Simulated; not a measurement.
# HgBr3: which structure is lowest, part 3 of 4

2 trial structures of HgBr3 are relaxed, then compared.

DFT PBE, scalar-relativistic, plane waves, PAW. The steps go on from the part before.

### 5 A first look at the start (candidate B)

The input, input.yaml:

```yaml
crystal:
  lattice:
    - [5.0887295642, 0.0, 0.0]
    - [0.0, 5.0887295642, 0.0]
    - [0.0, 0.0, 5.0887295642]
  atoms:
    - { symbol: Hg, position: [0.0, 0.0, 0.0] }
    - { symbol: Br, position: [0.0, 0.5, 0.5] }
    - { symbol: Br, position: [0.5, 0.0, 0.5] }
    - { symbol: Br, position: [0.5, 0.5, 0.0] }
basis:
  ecutwfc: 420
kpoints:
  mp_grid: { grid: [4, 4, 4] }
hamiltonian:
  xc: pbe
scf:
  occupations: { method: gaussian, width: 0.1 }
  lower_state_search: "off"
output:
  forces: true
  stress: true
  eigenvalues: true
```

Run with:

```sh
dft run input.yaml --threads 1 --pin off --max-ram 2560MiB --backend cpu --events-out ev --progress --plain --runs-dir out
```

Output (excerpt; [...] marks lines left out):

```text
Warning: RAYON_NUM_THREADS=1 ignored (pool sized by the plan → 1); use --threads N
[...]
Pseudopotentials: kind: paw
Pseudopotential: Hg, paw, valence charge 20, recommended cutoff 420 eV (normal), Hg.paw
Pseudopotential: Br, paw, valence charge 7, recommended cutoff 420 eV (normal), Br.paw
Functional definition: PBE
[...]
Crystal: 4 atoms, lattice volume = 131.774 Å³
[...]
  atom   1  Hg    -0.00000000     0.00000000     0.00000000
  atom   2  Br     0.00000000     0.00000000     0.00000000
  atom   3  Br     0.00000000    -0.00000000     0.00000000
  atom   4  Br     0.00000000    -0.00000000     0.00000000
[...]
--- Stress (GPa, compression-positive) ---
       -2.830834      -0.000000       0.000000
       -0.000000      -2.830834      -0.000000
        0.000000      -0.000000      -2.830834
  P = ⅓ Tr σ = -2.8308 GPa (-28.308 kbar)
--- Band table (eV; the first three rows and the last of 10) ---
[... band rows left out ...]
[...]
```

Wall time 1.5 s (1 thread of Arm Neoverse V2, shared host); peak memory 0.33 GiB.

The probe gives pressure -2.8 GPa, largest force 0.00 eV/Å, gap on this mesh none (metal). By this gap the next run takes a mesh of 10×10×10.

### 6 The relaxation (candidate B)

input.yaml, as its differences from that of step 5:

```diff
@@ -13,3 +13,3 @@
 kpoints:
-  mp_grid: { grid: [4, 4, 4] }
+  mp_grid: { grid: [10, 10, 10] }
 hamiltonian:
@@ -18,3 +18,2 @@
   occupations: { method: gaussian, width: 0.1 }
-  lower_state_search: "off"
 output:
@@ -23 +22,6 @@
   eigenvalues: true
+relax:
+  adjacent_minimum: "off"
+  f_tol: 0.01
+  max_steps: 80
+  cell: { stress_tol: 0.05 }
```

Run with:

```sh
dft run input.yaml --threads 1 --pin off --max-ram 2560MiB --backend cpu --events-out ev --progress --plain --runs-dir out
```

Output:

```text
Warning: RAYON_NUM_THREADS=1 ignored (pool sized by the plan → 1); use --threads N
[... 9 set-up lines as earlier in the session ...]
Crystal: 4 atoms, lattice volume = 131.774 Å³
Basis set: ecut = 420 eV, 2553 PW (Γ), exchange–correlation on 72×72×72 points (8 copies of the dense FFT grid, shifted against one another)
Bands: 25, of which v1, the nominal top of the filled ones, is band 21 counted from 1 (20 counted from 0)
Symmetry: 48 space group operations
Space group: Pm-3m (ITA 221), of the structure as read, at distance tolerance 5.1e-5 Å
k-points: 56 of 1000
[... 8 set-up lines as earlier in the session ...]
SCF iter   1: F=—  HF=-22161.277716 eV  |F-HF|=—  |Δ(HF+E_count)|=         —  Δρ=2.21e-3  dr2=1.20e-2  ethr=1.77e-3  ⟨swp⟩=6.4  Hψ=6458  notcnv=0
preconditioner: auto → Kerker (q_TF=auto, 2.246 Å⁻¹)  [metal: Δε(μ)=0.004 eV  Ē_g=8.751 eV  σ=0.100 eV  W_gap=0.02  n_scr=26 (ndim 8)  ℏωp=18.6 eV  f_vac=0.006  D(μ)=13.65/eV (n_scr^D=178)]
SCF iter   2: F=—  HF=-22161.277085 eV  |F-HF|=—  |Δ(HF+E_count)|=   6.31e-4  Δρ=8.95e-4  dr2=2.56e-3  ethr=2.92e-5  ⟨swp⟩=2.0  Hψ=2234  notcnv=0
SCF iter   3: F=—  HF=-22161.276908 eV  |F-HF|=—  |Δ(HF+E_count)|=   1.77e-4  Δρ=2.26e-4  dr2=1.63e-4  ethr=6.25e-6  ⟨swp⟩=1.4  Hψ=1591  notcnv=0
SCF iter   4: F=—  HF=-22161.276907 eV  |F-HF|=—  |Δ(HF+E_count)|=   7.88e-7  Δρ=7.32e-5  dr2=6.53e-6  ethr=3.98e-7  ⟨swp⟩=2.5  Hψ=2265  notcnv=0
SCF iter   5: F=—  HF=-22161.276850 eV  |F-HF|=—  |Δ(HF+E_count)|=   5.76e-5  Δρ=2.13e-5  dr2=6.14e-7  ethr=1.59e-8  ⟨swp⟩=2.1  Hψ=2285  notcnv=0
SCF iter   6: F=—  HF=-22161.276850 eV  |F-HF|=—  |Δ(HF+E_count)|=   6.08e-7  Δρ=6.75e-6  dr2=1.30e-7  ethr=2.44e-10  ⟨swp⟩=6.7  Hψ=6829  notcnv=0
SCF iter   7: F=-22161.276850 eV  HF=-22161.276850 eV  |F-HF|=6.45e-9  |Δ(HF+E_count)|=   7.63e-8  Δρ=1.59e-6  dr2=6.42e-9  ethr=2.44e-10  ⟨swp⟩=4.0  Hψ=4695  notcnv=0
SCF 1 converged in 7 iterations: F = -22161.276850 eV  dr2 = 6.42e-9
relax step   1: F+E_penalty+E_count = -22161.27685043 eV  Δ(F+E_penalty+E_count) = +0.000e0 eV  max|allowed force component| = 5.318e-29 eV/Å  Δτ_max = 0.0000 Å  P = -2.789 GPa  Ω = 131.774 Å³  (7 SCF iters, dr2 threshold 1.00e-7 eV, accepted)
Crystal: 4 atoms, lattice volume = 121.965 Å³
Basis set: ecut = 420 eV, 2373 PW (Γ), exchange–correlation on 72×72×72 points (8 copies of the dense FFT grid, shifted against one another)
[... 2 set-up lines as earlier in the session ...]
iter 1 solved again at ethr=6.00e-5 eV; its pass at ethr=3.10e-3 eV (dr2=2.46e-2 eV) is discarded
SCF iter   1: F=—  HF=-22161.431244 eV  |F-HF|=—  |Δ(HF+E_count)|=         —  Δρ=2.50e-3  dr2=2.32e-2  ethr=6.00e-5  ⟨swp⟩=2.0  Hψ=8011  notcnv=0
preconditioner: auto → Kerker (q_TF=auto, 2.275 Å⁻¹)  [metal: Δε(μ)=0.002 eV  Ē_g=9.001 eV  σ=0.100 eV  W_gap=0.01  n_scr=26 (ndim 8)  ℏωp=19.3 eV  f_vac=0.001  D(μ)=12.14/eV (n_scr^D=170)]
SCF iter   2: F=—  HF=-22161.428020 eV  |F-HF|=—  |Δ(HF+E_count)|=   3.22e-3  Δρ=1.40e-3  dr2=7.23e-3  ethr=5.65e-5  ⟨swp⟩=1.0  Hψ=1400  notcnv=0
SCF iter   3: F=—  HF=-22161.426632 eV  |F-HF|=—  |Δ(HF+E_count)|=   1.39e-3  Δρ=2.60e-4  dr2=1.72e-4  ethr=1.76e-5  ⟨swp⟩=1.4  Hψ=1440  notcnv=0
SCF iter   4: F=—  HF=-22161.426610 eV  |F-HF|=—  |Δ(HF+E_count)|=   2.13e-5  Δρ=1.00e-4  dr2=2.05e-5  ethr=4.18e-7  ⟨swp⟩=2.5  Hψ=2154  notcnv=0
SCF iter   5: F=—  HF=-22161.426617 eV  |F-HF|=—  |Δ(HF+E_count)|=   6.81e-6  Δρ=7.11e-5  dr2=7.04e-6  ethr=5.01e-8  ⟨swp⟩=2.3  Hψ=2383  notcnv=0
SCF iter   6: F=—  HF=-22161.426617 eV  |F-HF|=—  |Δ(HF+E_count)|=   2.53e-7  Δρ=1.70e-5  dr2=5.47e-7  ethr=1.72e-8  ⟨swp⟩=2.0  Hψ=1951  notcnv=0
SCF iter   7: F=-22161.426618 eV  HF=-22161.426618 eV  |F-HF|=8.63e-9  |Δ(HF+E_count)|=   5.90e-7  Δρ=5.65e-6  dr2=8.07e-8  ethr=9.76e-10  ⟨swp⟩=5.8  Hψ=6108  notcnv=0
SCF 2 converged in 7 iterations: F = -22161.426618 eV  dr2 = 8.07e-8
relax step   2: F+E_penalty+E_count = -22161.42661760 eV  Δ(F+E_penalty+E_count) = -1.498e-1 eV  max|allowed force component| = 2.876e-30 eV/Å  Δτ_max = 0.0000 Å  P = -1.965 GPa  Ω = 121.965 Å³  energy of the carried Pulay correction = +1.189e-3 eV  (7 SCF iters, dr2 threshold 4.00e-7 eV, accepted)
Crystal: 4 atoms, lattice volume = 104.562 Å³
Basis set: ecut = 420 eV, 2007 PW (Γ), exchange–correlation on 72×72×72 points (8 copies of the dense FFT grid, shifted against one another)
iter 1 solved again at ethr=1.83e-4 eV; its pass at ethr=3.10e-3 eV (dr2=7.51e-2 eV) is discarded
SCF iter   1: F=—  HF=-22161.493642 eV  |F-HF|=—  |Δ(HF+E_count)|=         —  Δρ=4.90e-3  dr2=7.35e-2  ethr=1.83e-4  ⟨swp⟩=1.0  Hψ=8100  notcnv=0
preconditioner: auto → Kerker (q_TF=auto, 2.334 Å⁻¹)  [metal: Δε(μ)=0.011 eV  Ē_g=9.505 eV  σ=0.100 eV  W_gap=0.06  n_scr=26 (ndim 8)  ℏωp=20.9 eV  f_vac=0.000  D(μ)=9.18/eV (n_scr^D=92)]
SCF iter   2: F=—  HF=-22161.481738 eV  |F-HF|=—  |Δ(HF+E_count)|=   1.19e-2  Δρ=2.93e-3  dr2=2.66e-2  ethr=1.79e-4  ⟨swp⟩=1.0  Hψ=1400  notcnv=0
SCF iter   3: F=—  HF=-22161.475446 eV  |F-HF|=—  |Δ(HF+E_count)|=   6.29e-3  Δρ=7.16e-4  dr2=5.65e-4  ethr=6.49e-5  ⟨swp⟩=2.1  Hψ=1779  notcnv=0
SCF iter   4: F=—  HF=-22161.475472 eV  |F-HF|=—  |Δ(HF+E_count)|=   2.63e-5  Δρ=2.15e-4  dr2=1.29e-4  ethr=1.38e-6  ⟨swp⟩=3.0  Hψ=3430  notcnv=0
SCF iter   5: F=—  HF=-22161.475490 eV  |F-HF|=—  |Δ(HF+E_count)|=   1.72e-5  Δρ=1.02e-4  dr2=1.77e-5  ethr=3.16e-7  ⟨swp⟩=2.1  Hψ=1965  notcnv=0
SCF iter   6: F=—  HF=-22161.475492 eV  |F-HF|=—  |Δ(HF+E_count)|=   2.34e-6  Δρ=2.54e-5  dr2=7.90e-7  ethr=4.32e-8  ⟨swp⟩=2.2  Hψ=2161  notcnv=0
SCF iter   7: F=-22161.475493 eV  HF=-22161.475493 eV  |F-HF|=4.18e-8  |Δ(HF+E_count)|=   7.05e-7  Δρ=6.78e-6  dr2=5.82e-8  ethr=9.76e-10  ⟨swp⟩=6.5  Hψ=6414  notcnv=0
SCF 3 converged in 7 iterations: F = -22161.475493 eV  dr2 = 5.82e-8
relax step   3: F+E_penalty+E_count = -22161.47549275 eV  Δ(F+E_penalty+E_count) = -4.888e-2 eV  max|allowed force component| = 2.790e-30 eV/Å  Δτ_max = 0.0000 Å  P = +1.763 GPa  Ω = 104.562 Å³  energy of the carried Pulay correction = +3.748e-3 eV  (7 SCF iters, dr2 threshold 4.00e-7 eV, accepted)
Crystal: 4 atoms, lattice volume = 110.935 Å³
Basis set: ecut = 420 eV, 2109 PW (Γ), exchange–correlation on 72×72×72 points (8 copies of the dense FFT grid, shifted against one another)
iter 1 solved again at ethr=3.76e-5 eV; its pass at ethr=3.10e-3 eV (dr2=1.54e-2 eV) is discarded
SCF iter   1: F=—  HF=-22161.509239 eV  |F-HF|=—  |Δ(HF+E_count)|=         —  Δρ=2.03e-3  dr2=1.46e-2  ethr=3.76e-5  ⟨swp⟩=2.0  Hψ=7838  notcnv=0
preconditioner: auto → Kerker (q_TF=auto, 2.311 Å⁻¹)  [metal: Δε(μ)=0.005 eV  Ē_g=9.264 eV  σ=0.100 eV  W_gap=0.03  n_scr=26 (ndim 8)  ℏωp=20.3 eV  f_vac=0.001  D(μ)=10.14/eV (n_scr^D=122)]
SCF iter   2: F=—  HF=-22161.507030 eV  |F-HF|=—  |Δ(HF+E_count)|=   2.21e-3  Δρ=1.23e-3  dr2=5.33e-3  ethr=3.56e-5  ⟨swp⟩=1.0  Hψ=1403  notcnv=0
SCF iter   3: F=—  HF=-22161.505803 eV  |F-HF|=—  |Δ(HF+E_count)|=   1.23e-3  Δρ=2.51e-4  dr2=1.12e-4  ethr=1.30e-5  ⟨swp⟩=1.7  Hψ=1537  notcnv=0
SCF iter   4: F=—  HF=-22161.505813 eV  |F-HF|=—  |Δ(HF+E_count)|=   9.91e-6  Δρ=8.97e-5  dr2=1.47e-5  ethr=2.73e-7  ⟨swp⟩=2.3  Hψ=2086  notcnv=0
SCF iter   5: F=—  HF=-22161.505818 eV  |F-HF|=—  |Δ(HF+E_count)|=   4.82e-6  Δρ=5.08e-5  dr2=3.50e-6  ethr=3.57e-8  ⟨swp⟩=2.4  Hψ=2498  notcnv=0
SCF iter   6: F=-22161.505819 eV  HF=-22161.505818 eV  |F-HF|=1.90e-7  |Δ(HF+E_count)|=   4.82e-7  Δρ=1.23e-5  dr2=2.43e-7  ethr=9.76e-10  ⟨swp⟩=4.7  Hψ=7058  notcnv=0
SCF 4 converged in 6 iterations: F = -22161.505819 eV  dr2 = 2.43e-7
relax step   4: F+E_penalty+E_count = -22161.50581865 eV  Δ(F+E_penalty+E_count) = -3.033e-2 eV  max|allowed force component| = 1.348e-29 eV/Å  Δτ_max = 0.0000 Å  P = -0.073 GPa  Ω = 110.935 Å³  energy of the carried Pulay correction = +2.733e-3 eV  (6 SCF iters, dr2 threshold 4.00e-7 eV, accepted)
Crystal: 4 atoms, lattice volume = 110.643 Å³
iter 1 solved again at ethr=1.50e-7 eV; its pass at ethr=3.10e-3 eV (dr2=6.17e-5 eV) is discarded
SCF iter   1: F=—  HF=-22161.505956 eV  |F-HF|=—  |Δ(HF+E_count)|=         —  Δρ=9.10e-5  dr2=2.87e-5  ethr=1.50e-7  ⟨swp⟩=3.0  Hψ=7489  notcnv=0
preconditioner: auto → Kerker (q_TF=auto, 2.312 Å⁻¹)  [metal: Δε(μ)=0.002 eV  Ē_g=9.281 eV  σ=0.100 eV  W_gap=0.01  n_scr=26 (ndim 8)  ℏωp=20.3 eV  f_vac=0.000  D(μ)=10.24/eV (n_scr^D=122)]
SCF iter   2: F=—  HF=-22161.505940 eV  |F-HF|=—  |Δ(HF+E_count)|=   1.59e-5  Δρ=5.46e-5  dr2=1.02e-5  ethr=7.01e-8  ⟨swp⟩=1.3  Hψ=1422  notcnv=0
SCF iter   3: F=—  HF=-22161.505932 eV  |F-HF|=—  |Δ(HF+E_count)|=   7.74e-6  Δρ=9.74e-6  dr2=2.06e-7  ethr=2.48e-8  ⟨swp⟩=1.6  Hψ=1488  notcnv=0
iter 4 did not close the SCF: its close was put off for the readings that it lacked (scf_convergence_deferred on its scf_iter line)
SCF iter   4: F=-22161.505932 eV  HF=-22161.505932 eV  |F-HF|=9.28e-10  |Δ(HF+E_count)|=   2.12e-8  Δρ=3.17e-6  dr2=1.30e-8  ethr=5.03e-10  ⟨swp⟩=2.1  Hψ=1973  notcnv=0
iter 5 did not close the SCF: its close was put off for the readings that it lacked (scf_convergence_deferred on its scf_iter line)
SCF iter   5: F=-22161.505932 eV  HF=-22161.505932 eV  |F-HF|=5.20e-10  |Δ(HF+E_count)|=   2.55e-9  Δρ=1.31e-6  dr2=2.18e-9  ethr=3.17e-11  ⟨swp⟩=2.6  Hψ=2693  notcnv=0
SCF iter   6: F=-22161.505932 eV  HF=-22161.505932 eV  |F-HF|=1.96e-10  |Δ(HF+E_count)|=  2.91e-10  Δρ=3.17e-7  dr2=1.92e-10  ethr=5.30e-12  ⟨swp⟩=2.2  Hψ=5095  notcnv=0
SCF 5 converged in 6 iterations: F = -22161.505932 eV  dr2 = 1.92e-10
relax step   5: F+E_penalty+E_count = -22161.50593229 eV  Δ(F+E_penalty+E_count) = -1.136e-4 eV  max|allowed force component| = 1.890e-30 eV/Å  Δτ_max = 0.0000 Å  P = -0.003 GPa  Ω = 110.643 Å³  energy of the carried Pulay correction = +2.778e-3 eV  (6 SCF iters, dr2 threshold 1.33e-8 eV, accepted)
[... 1 set-up line as earlier in the session ...]
iter 1 solved again at ethr=1.10e-7 eV; its pass at ethr=3.10e-3 eV (dr2=4.51e-5 eV) is discarded
SCF iter   1: F=—  HF=-22161.502960 eV  |F-HF|=—  |Δ(HF+E_count)|=         —  Δρ=2.38e-4  dr2=9.42e-6  ethr=1.10e-7  ⟨swp⟩=4.0  Hψ=10898  notcnv=0
preconditioner: auto → Kerker (q_TF=auto, 2.312 Å⁻¹)  [metal: Δε(μ)=0.002 eV  Ē_g=9.281 eV  σ=0.100 eV  W_gap=0.01  n_scr=26 (ndim 8)  ℏωp=20.3 eV  f_vac=0.000  D(μ)=10.23/eV (n_scr^D=122)]
SCF iter   2: F=—  HF=-22161.502954 eV  |F-HF|=—  |Δ(HF+E_count)|=   6.15e-6  Δρ=1.22e-4  dr2=2.23e-6  ethr=2.30e-8  ⟨swp⟩=2.0  Hψ=2106  notcnv=0
SCF iter   3: F=—  HF=-22161.502967 eV  |F-HF|=—  |Δ(HF+E_count)|=   1.30e-5  Δρ=1.90e-5  dr2=8.22e-8  ethr=5.44e-9  ⟨swp⟩=2.0  Hψ=2276  notcnv=0
SCF iter   4: F=—  HF=-22161.502967 eV  |F-HF|=—  |Δ(HF+E_count)|=   1.02e-7  Δρ=2.15e-6  dr2=1.09e-8  ethr=2.00e-10  ⟨swp⟩=2.2  Hψ=2057  notcnv=0
SCF iter   5: F=—  HF=-22161.502967 eV  |F-HF|=—  |Δ(HF+E_count)|=   1.37e-9  Δρ=3.66e-7  dr2=4.06e-10  ethr=2.66e-11  ⟨swp⟩=1.5  Hψ=1713  notcnv=0
SCF iter   6: F=-22161.502967 eV  HF=-22161.502967 eV  |F-HF|=3.64e-12  |Δ(HF+E_count)|=  2.55e-11  Δρ=1.23e-7  dr2=2.27e-11  ethr=1.00e-12  ⟨swp⟩=5.9  Hψ=6169  notcnv=0
SCF 6 converged in 6 iterations: F = -22161.502967 eV  dr2 = 2.27e-11
relax step   6: F+E_penalty+E_count = -22161.50296695 eV  Δ(F+E_penalty+E_count) = +2.965e-3 eV  max|allowed force component| = 2.901e-30 eV/Å  Δτ_max = 0.0000 Å  P = -0.008 GPa  Ω = 110.643 Å³  stress off target by 8.09e-3 GPa  SCF on the basis re-selected at this cell (its energy is not comparable with the rows above)  (6 SCF iters)
basis re-selected at this cell: Δ(F+E_penalty+E_count) = +2.965e-3 eV, ΔP = -0.005 GPa vs the last step (what re-selecting the basis moved, of the pressure what is left beyond the Pulay correction that the steps carried, after the strain that the cell walked since its last selection, with what the two solves' SCF thresholds leave and, on support functions, any second-order correction that the steps lacked; it is no measure of the basis error at this ecutwfc). This SCF's stress stands 8.09e-3 GPa from its target on what of the cell is left free (relax.cell.stress_tol is 5.00e-2 GPa) and its largest allowed force component is 2.90e-30 eV/Å (relax.f_tol is 1.00e-2 eV/Å): within both
SCF converged after 6 iterations
Free energy (F): -22161.502967 eV
Harris-Foulkes:  -22161.502967 eV  (|F-HF|=3.64e-12)
Internal energy: -22161.451806 eV  (E = F + TS)
E sigma→0 (E₀):  -22161.477386 eV
Entropy (-TS):   -0.051161 eV (-12.790 meV/atom)
Fermi energy:    5.425128 eV
--- Per-component energies (eV) ---
  E_band       = -546.873029
  E_kinetic    = 997.132730
  E_local      = -4078.477979  (includes V_loc(G=0)·N_el)
  E_nonlocal   = 285.584123
  E_hartree    = 1645.453453
  E_xc         = -1006.678973
  E_vxc        = -563.685863  (∫ρ·V_xc dr)
  E_paw        = -16686.189824  (= ΣΔE_a)
  E_vpaw       = -478.333920  (= ΣTr[D̂ρ^β])
  E_aug_tail   = 0.000919  (compensation charges beyond the density's cutoff)
  E_ewald      = -3318.276254
  E_smearing   = -0.051161  (= −TS)
  E_closure    = -0.000000  (closes the sum)
  Σ components = -22161.502967   (vs F -22161.502967, Δ=0.00e0)
--- Forces (eV/Å), atoms counted from 1 ---
  atom   1  Hg     0.00000000     0.00000000     0.00000000
  atom   2  Br     0.00000000    -0.00000000    -0.00000000
  atom   3  Br     0.00000000    -0.00000000     0.00000000
  atom   4  Br    -0.00000000    -0.00000000     0.00000000
  max |Σ_I F_I| component: 4.17e-30 eV/Å
--- Stress (GPa, compression-positive) ---
       -0.008089      -0.000000      -0.000000
       -0.000000      -0.008089      -0.000000
       -0.000000      -0.000000      -0.008089
  P = ⅓ Tr σ = -0.0081 GPa (-0.081 kbar)
--- Band table (eV; the first three rows and the last of 56) ---
  k-point 0: bands = ["-108.1602", "-56.6369", "-56.6369", "-56.6369", "-9.2789", "-7.9218", "-7.9218", "-0.0459", "-0.0459", "-0.0345", "-0.0345", "-0.0345", "2.0036", "2.0036", "2.0036", "3.5005", "4.2923", "4.2923", "4.2923", "5.4482", "5.4482", "5.4482", "12.3799", "12.8566", "12.8566"]
  k-point 1: bands = ["-108.1602", "-56.6369", "-56.6369", "-56.6369", "-9.2520", "-7.9555", "-7.9192", "-0.0593", "-0.0514", "-0.0514", "-0.0408", "-0.0341", "1.9281", "2.0630", "2.0630", "3.6139", "4.2722", "4.2722", "4.2783", "5.4034", "5.4034", "5.4370", "12.3287", "12.5551", "13.0194"]
  k-point 2: bands = ["-108.1602", "-56.6370", "-56.6369", "-56.6369", "-9.1741", "-8.0510", "-7.9123", "-0.0945", "-0.0935", "-0.0935", "-0.0332", "-0.0273", "1.7818", "2.2313", "2.2313", "3.8045", "4.1850", "4.1850", "4.2429", "5.3113", "5.3113", "5.4956", "11.4383", "12.5652", "12.5652"]
  k-point 55: bands = ["-108.1602", "-56.6370", "-56.6370", "-56.6370", "-8.3515", "-8.3515", "-8.3515", "0.0169", "0.0169", "0.0172", "0.0172", "0.0172", "1.1748", "1.7262", "1.7262", "1.7262", "3.4333", "5.5327", "5.5327", "5.5327", "5.6306", "5.6306", "13.2890", "13.2890", "13.2890"]
--- Relaxed structure (5 steps of the walk, 5 accepted, 1 SCFs on fresh bases) ---
  F+E_penalty+E_count = -22161.50296695 eV   max|allowed force component| = 2.901e-30 eV/Å   (the final SCF, on the basis selected at the relaxed cell)
  cell:  # Å, volume = 110.6434 Å³
    - [4.800743147837959, -5.938283995193977e-33, 3.851859888774472e-34]
    - [-1.004693454322008e-32, 4.800743147837959, -2.5679065925163143e-34]
    - [-3.723464559148656e-33, -2.5679065925163143e-34, 4.800743147837959]
  atoms:
    - { symbol: Hg, position: [-8.357872510590283e-34, 3.153914154582567e-36, -9.461742464949593e-36] }
    - { symbol: Br, position: [7.664011396529225e-34, 0.5, 0.5] }
    - { symbol: Br, position: [0.5, -9.461742463506648e-36, 0.5] }
    - { symbol: Br, position: [0.5, 0.5, 3.153914155067339e-36] }
```

It took 48 s on 1 thread of Arm Neoverse V2, shared host; peak memory 0.45 GiB.

The steps of the relaxation:

| step | energy from step 1 (eV/cell) | largest force component (eV/Å) | pressure (GPa) | volume (Å³) |
| --- | --- | --- | --- | --- |
| 1 | 0.0000 | 0.0000 | -2.79 | 131.77 |
| 2 | -0.1498 | 0.0000 | -1.96 | 121.97 |
| 3 | -0.1986 | 0.0000 | 1.76 | 104.56 |
| 4 | -0.2290 | 0.0000 | -0.07 | 110.94 |
| 5 | -0.2291 | 0.0000 | 0.00 | 110.64 |
| 6 | -0.2261 | 0.0000 | -0.01 | 110.64 |

Step 1 is the start. Step 6 repeats the geometry before it on a plane-wave basis chosen anew for that cell, so its energy need not be comparable with the rows above.

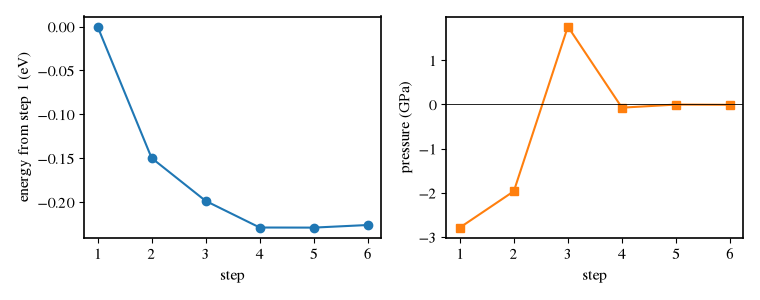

Energy and pressure along the relaxation.

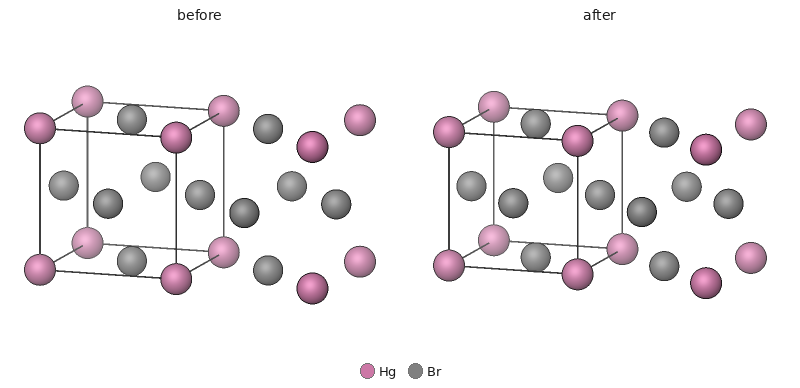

Before and after, at one scale.

|  | before | after | change |
| --- | --- | --- | --- |
| a (Å) | 5.089 | 4.801 | -5.7 % |
| b (Å) | 5.089 | 4.801 | -5.7 % |
| c (Å) | 5.089 | 4.801 | -5.7 % |
| volume (Å³/atom) | 32.94 | 27.66 | -16.0 % |
| shortest distance (Å) | 3.598 | 3.395 | -5.7 % |
| space group (0.01 Å) | Pm-3m | Pm-3m | same |

Forces and stress were held to the start's 48 operations: a distortion of lower symmetry was not tested.

### 7 Changing settings: xc_grid 3

input.yaml, as its differences from that of step 6:

```diff
@@ -12,2 +12,3 @@
   ecutwfc: 420
+  xc_grid: 3
 kpoints:
@@ -20,4 +21,4 @@
   forces: true
+  eigenvalues: true
   stress: true
-  eigenvalues: true
 relax:
```

Run with:

```sh
dft run input.yaml --threads 1 --pin off --max-ram 2560MiB --backend cpu --events-out ev --progress --plain --runs-dir out
```

Output (excerpt; [...] marks lines left out):

```text
Warning: RAYON_NUM_THREADS=1 ignored (pool sized by the plan → 1); use --threads N
[...]
[... 4 set-up lines as earlier in the session ...]
[...]
Crystal: 4 atoms, lattice volume = 131.774 Å³
[...]
  cell:  # Å, volume = 110.6434 Å³
    - [4.800743338247854, 3.081487911019577e-33, 2.7284007545485834e-34]
    - [-1.0271626370065257e-33, 4.800743338247854, 0.0]
    - [2.7284007545485834e-34, 0.0, 4.800743338247854]
  atoms:
    - { symbol: Hg, position: [-3.816236127471763e-34, 1.5138787943768035e-34, 9.461742465024162e-36] }
    - { symbol: Br, position: [5.99243689441453e-35, 0.5, 0.5] }
    - { symbol: Br, position: [0.5, -7.569393971909046e-35, 0.5] }
    - { symbol: Br, position: [0.5, 0.5, -3.153914155176348e-36] }
```

Wall time 49 s (1 thread of Arm Neoverse V2, shared host); peak memory 0.49 GiB.

| run | ending | energy change | pressure (GPa) | gap (eV) | force (eV/Å) | cycles | time |
| --- | --- | --- | --- | --- | --- | --- | --- |
| step 6 | converged | 0 | 0.0 | 0.00 | 0.00 | - | 48 s |
| variant | converged | 0.0 meV/atom | 0.0 | 0.00 | 0.00 | - | 49 s |

Changing the numerical grids hardly moves the energy: 0.0 meV/atom.

[end of part 3 of 4]
